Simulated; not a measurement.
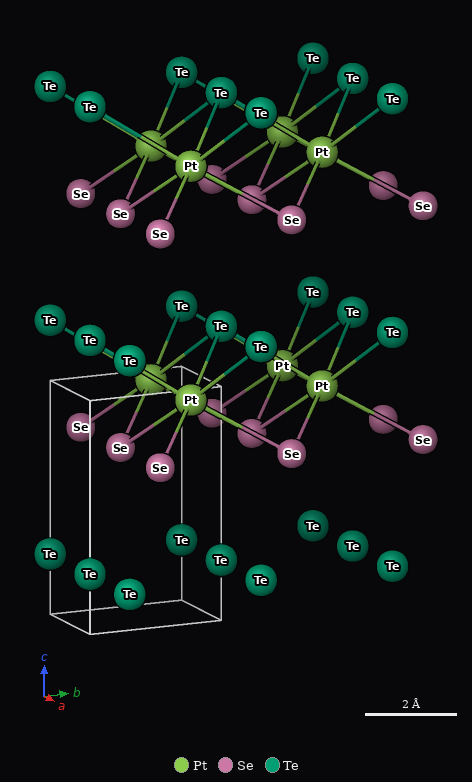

Fig. 1: The structure as given in the input (ball-and-stick view of the cell of the calculation, repeated 2 × 2 × 2, seen slightly off an axis; bonded neighbours outside the cell are drawn too). An atom can appear more than once, as a periodic image.

Single-point calculation of PtTeSe

- system: PtTeSe (P3m1, 3 atoms in the cell)
- method: DFT PBE, scalar-relativistic, plane waves, PAW, no spin polarisation

The structure derives from a Materials Project entry. It belongs to a series of runs on one base structure; here: the base's level on the hybrids' mesh.

### The input
```yaml
crystal:
  lattice:
    - [3.9597090419, 0.0, 0.0]
    - [-1.9798545209, 3.4292086219, 0.0]
    - [0.0, 0.0, 5.2029107707]
  atoms:
    - { symbol: Pt, position: [0.3333333333, 0.6666666667, 0.9914676623] }
    - { symbol: Se, position: [0.6666666667, 0.3333333333, 0.7507779962] }
    - { symbol: Te, position: [0.0, 0.0, 0.2577533415] }
basis:
  ecutwfc: 420
  ecutrho_ratio: 4
kpoints:
  mp_grid: { grid: [6, 6, 4] }
hamiltonian:
  xc: pbe
scf:
  occupations: { method: gaussian, width: 0.05 }
output:
  forces: true
  stress: true
  eigenvalues: true
  populations: true
  write_density: true
  write_potential: true
  elf: true
  volumetric_format: npy
```

Run on 4 threads of Arm Neoverse V1, 24 GiB of memory available, shared host.

Launch command:
```bash
dft run input.yaml --threads 4 --pin off --max-ram 8192MiB --backend cpu --events-out ev --progress --plain --runs-dir out
```

### The program's output
```
Engine: dft, aarch64-unknown-linux-gnu
Pseudopotentials: kind: paw
Pseudopotential: Pt, paw, valence charge 18, recommended cutoff 420 eV (normal), Pt.paw
Pseudopotential: Se, paw, valence charge 16, recommended cutoff 420 eV (normal), Se.paw
Pseudopotential: Te, paw, valence charge 16, recommended cutoff 420 eV (normal), Te.paw
Functional definition: PBE
  parameter kappa = 0.804
  parameter beta = 0.06672455060314922
  exchange = pbe_x(kappa = kappa, mu = beta*pi^2/3)
  correlation = pbe_c(beta = beta)
Crystal: 3 atoms, lattice volume = 70.649 Å³
Basis set: ecut = 420 eV, 1409 PW (Γ), exchange–correlation on 54×54×72 points (8 copies of the dense FFT grid, shifted against one another)
Bands: 30, of which v1, the nominal top of the filled ones, is band 25 counted from 1 (24 counted from 0)
Symmetry: 6 space group operations
Space group: P3m1 (ITA 156), of the structure as read, at distance tolerance 4.1e-5 Å
k-points: 24 of 144 (time reversal used)
Non-local potential: Pt, projectors of the file, l = 0: 3, l = 1: 2, l = 2: 2, l = 3: 1
Non-local potential: Se, projectors of the file, l = 0: 2, l = 1: 2, l = 2: 3, l = 3: 1
Non-local potential: Te, projectors of the file, l = 0: 2, l = 1: 2, l = 2: 2, l = 3: 2
PAW form: soft (Blöchl's): semilocal exchange-correlation on the pseudo side does not see the compensation charge
PAW one-centre angular grid: Pt, 590 points (default); XC on 64 Gauss nodes
PAW one-centre angular grid: Se, 590 points (default); XC on 64 Gauss nodes
PAW one-centre angular grid: Te, 590 points (default); XC on 64 Gauss nodes
Initial density: superposition of atomic densities (neutral atoms: chi_scale 0, normalization atom), corrected by the library's trained network
Initial wavefunctions: pseudopotential atomic-orbital guess
Functional: x = pbe(κ = 0.804, μ = 0.2195149727645171), c = pbe(β = 0.06672455060314922)
SCF iter   1: F=—  HF=-24973.181488 eV  |F-HF|=—  |Δ(HF+E_count)|=         —  Δρ=2.47e-3  dr2=3.93e-3  ethr=1.77e-3  ⟨swp⟩=6.5  Hψ=3084  notcnv=0
preconditioner: auto → LDOS  [insulator: Δε(μ)=0.191 eV  Ē_g=9.224 eV  σ=0.050 eV  W_gap=0.83  n_scr=22 (ndim 8)  ℏωp=20.7 eV  f_vac=0.028  D(μ)=0.59/eV (n_scr^D=2)  ε∞_Penn≈6.0  β→1.0]
SCF iter   2: F=—  HF=-24973.182825 eV  |F-HF|=—  |Δ(HF+E_count)|=   1.34e-3  Δρ=1.90e-3  dr2=3.74e-3  ethr=7.86e-6  ⟨swp⟩=2.0  Hψ=1589  notcnv=0  defer=19
SCF iter   3: F=—  HF=-24973.181975 eV  |F-HF|=—  |Δ(HF+E_count)|=   8.50e-4  Δρ=3.13e-4  dr2=6.62e-5  ethr=7.47e-6  ⟨swp⟩=2.0  Hψ=915  notcnv=0  defer=19
SCF iter   4: F=—  HF=-24973.181978 eV  |F-HF|=—  |Δ(HF+E_count)|=   2.66e-6  Δρ=5.33e-5  dr2=2.03e-6  ethr=1.32e-7  ⟨swp⟩=2.0  Hψ=1156  notcnv=0  defer=19
SCF iter   5: F=—  HF=-24973.181979 eV  |F-HF|=—  |Δ(HF+E_count)|=   1.19e-6  Δρ=1.35e-5  dr2=2.41e-7  ethr=4.06e-9  ⟨swp⟩=2.8  Hψ=1275  notcnv=0  defer=19
SCF iter   6: F=-24973.181979 eV  HF=-24973.181979 eV  |F-HF|=1.83e-8  |Δ(HF+E_count)|=   6.81e-9  Δρ=4.61e-6  dr2=6.62e-9  ethr=2.00e-10  ⟨swp⟩=12.2  Hψ=5239  notcnv=0
SCF 1 converged in 6 iterations: F = -24973.181979 eV  dr2 = 6.62e-9
  Residual-converged pass: ⟨swp⟩=1.0  Hψ=816  notcnv=0  max |occ|·‖R‖ = 7.1e-9 eV (tolerance 1.0e-8 eV)  dr2=6.62e-9  dr2_onsite=3.69e-10  max |Δocc| = 9.6e-16
  greatest PAW one-centre occupation: 1.000 electrons in one spin orbital (limit 2), on the Pt atom at site 0 (counted from 0), in its partial waves of l = 0
SCF converged after 6 iterations
Free energy (F): -24973.181979 eV
Harris-Foulkes:  -24973.181979 eV  (|F-HF|=1.83e-8)
Internal energy: -24973.181243 eV  (E = F + TS)
E sigma→0 (E₀):  -24973.181611 eV
Entropy (-TS):   -0.000736 eV (-0.245 meV/atom)
Fermi energy:    12.569440 eV
--- Per-component energies (eV) ---
  E_band       = -868.209824
  E_kinetic    = 935.638118
  E_local      = -5809.379689  (includes V_loc(G=0)·N_el)
  E_nonlocal   = -705.793169
  E_hartree    = 2833.906559
  E_xc         = -490.125953
  E_vxc        = -504.995120  (∫ρ·V_xc dr)
  E_paw        = -16028.605362  (= ΣΔE_a)
  E_vpaw       = -451.492564  (= ΣTr[D̂ρ^β])
  E_aug_tail   = -0.000565  (compensation charges beyond the density's cutoff)
  E_ewald      = -5708.821183
  E_smearing   = -0.000736  (= −TS)
  E_closure    = -0.000000  (closes the sum)
  Σ components = -24973.181979   (vs F -24973.181979, Δ=0.00e0)
--- Forces (eV/Å), atoms counted from 1 ---
  atom   1  Pt     0.00000000     0.00000000     0.02834552
  atom   2  Se    -0.00000000    -0.00000000    -0.07362054
  atom   3  Te    -0.00000000     0.00000000     0.04526321
  max |Σ_I F_I| component: 1.18e-5 eV/Å
--- Stress (GPa, compression-positive) ---
       -0.244333       0.000000      -0.000000
        0.000000      -0.244333      -0.000000
       -0.000000      -0.000000       0.189899
  P = ⅓ Tr σ = -0.0996 GPa (-0.996 kbar)
--- Band table (eV; the first three rows and the last of 24) ---
  k-point 0: bands = ["-86.5572", "-40.8052", "-40.8052", "-40.7157", "-35.7701", "-35.7701", "-35.7683", "-35.7683", "-35.7674", "-25.0311", "-25.0311", "-25.0123", "-25.0123", "-25.0058", "-1.9966", "1.0396", "6.0576", "6.8501", "6.8501", "8.9413", "8.9413", "10.0922", "11.7796", "11.7796", "13.4242", "13.8077", "13.8077", "15.4787", "16.7869", "19.0952"]
  k-point 1: bands = ["-86.5572", "-40.8052", "-40.8052", "-40.7157", "-35.7701", "-35.7701", "-35.7683", "-35.7683", "-35.7674", "-25.0311", "-25.0311", "-25.0123", "-25.0123", "-25.0058", "-1.7952", "0.5174", "6.8590", "6.8846", "6.8846", "8.9253", "8.9253", "10.0853", "11.5071", "11.5071", "12.1319", "14.2584", "14.2584", "16.2146", "17.6318", "18.7893"]
  k-point 2: bands = ["-86.5572", "-40.8052", "-40.8052", "-40.7157", "-35.7701", "-35.7701", "-35.7683", "-35.7683", "-35.7674", "-25.0311", "-25.0311", "-25.0123", "-25.0123", "-25.0057", "-1.5012", "-0.0408", "6.9202", "6.9202", "7.8747", "8.9112", "8.9112", "9.9766", "10.9965", "11.2828", "11.2828", "14.7165", "14.7165", "17.0666", "18.4019", "18.4082"]
  k-point 23: bands = ["-86.5571", "-40.8081", "-40.8081", "-40.7154", "-35.7703", "-35.7702", "-35.7683", "-35.7681", "-35.7673", "-25.0290", "-25.0285", "-25.0132", "-25.0124", "-25.0032", "-0.7092", "0.9458", "6.6100", "6.7588", "6.8286", "8.5119", "8.5750", "8.6561", "9.2636", "10.0565", "10.1626", "14.3039", "14.8915", "18.0776", "18.9766", "19.9813"]
--- Löwdin populations: 3 sites ---
  site symbol       q [e]
     0     Pt     17.6531
     1     Se     16.2824
     2     Te     15.8403
  spilling = 0.004484 (of n_electrons = 50.000000)
```

### File populations.tsv
```
# site	symbol	l	j	q
# orbitals = lowdin
# n_electrons = 50.000000
# spilling = 0.004484
0	Pt	0_5S	-	1.984595
0	Pt	0_6S	-	0.812695
0	Pt	1_5P	-	5.997920
0	Pt	2_5D	-	8.857867
1	Se	0_4S	-	1.910552
1	Se	1_4P	-	4.372000
1	Se	2_3D	-	9.999883
2	Te	0_5S	-	1.890155
2	Te	1_5P	-	3.951279
2	Te	2_4D	-	9.998863
```

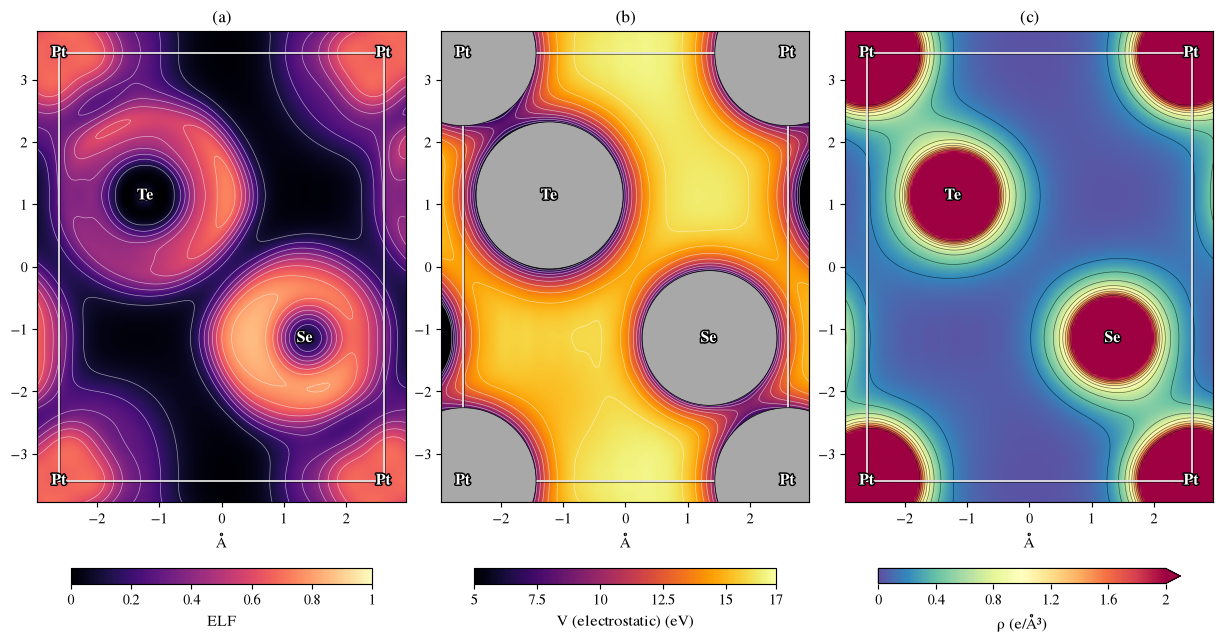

Fig. 2: (a) ELF; (b) electrostatic potential energy of an electron; (c) valence pseudo-density on the (110) plane of the conventional cell. Grey discs, where drawn, cover atomic cores. The section cuts through Pt, Se and Te sites. Pt–Se (2.61 Å): ρ is about 0.48 e/Å³ halfway; the ELF is about 0.45 at the midpoint. Te–Pt (2.67 Å): ρ at the midpoint is about 0.51 e/Å³; the ELF is about 0.55 at the midpoint. Away from the nuclei the density in this plane falls to 0.02 e/Å³ at its lowest. The strong features right at Pt lie inside the PAW spheres (semicore, d or f shells) and say nothing about bonding. Outside the cores the potential energy rises away from the atoms and is highest about 2.3 Å from the nearest atoms; outside the discs it spans about 12 eV, and its zero is arbitrary. Core electrons are frozen (PAW), so the fields are smoothed inside the atomic spheres.

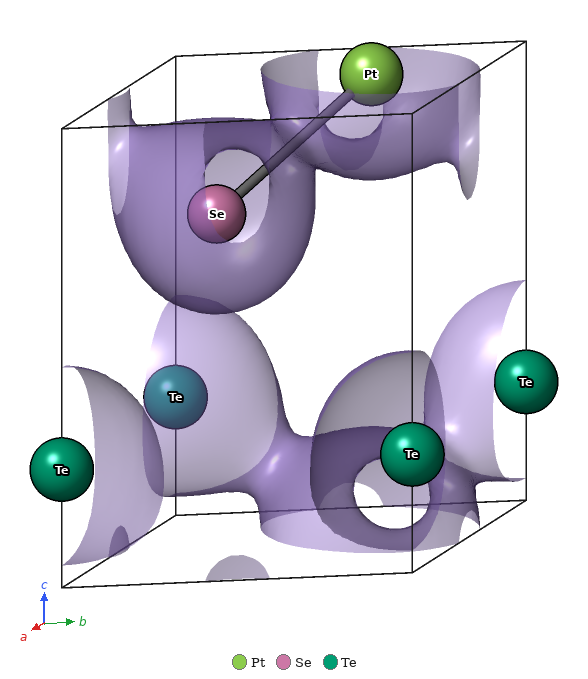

Fig. 3: Isosurface of the valence charge density (pseudo) at 0.4 e/Å³ (purple), seen slightly off an axis. Sticks mark near contacts. The outline is the cell set on symmetry axes. At this value the density is joined into sheets; it holds about 85 % of the electrons treated as valence (semicore included). On the grid the lowest density along these lines, outside the cores, is 0.48 e/Å³ (Pt–Se, 2.61 Å) and 0.51 e/Å³ (Te–Pt, 2.67 Å).

### Results in brief

```json
{"quantity": "outcome", "value": "converged"}
{"quantity": "space group (tolerance 0.01 Å)", "value": "P3m1 (156)"}
{"quantity": "electrons treated", "value": "50"}
{"quantity": "free energy", "value": "−24973.1820 eV"}
{"quantity": "Fermi energy", "value": "12.569 eV"}
{"quantity": "gap on the k-point mesh", "value": "none (metallic)"}
{"quantity": "pressure", "value": "−0.10 GPa"}
{"quantity": "largest force (length of the vector)", "value": "0.074 eV/Å"}
{"quantity": "wall time", "value": "1.9 s (CPU time 6.7 s)"}
{"quantity": "peak memory", "value": "0.39 GiB"}
```

### Notes

Spin–orbit coupling is left out, which matters for Pt.
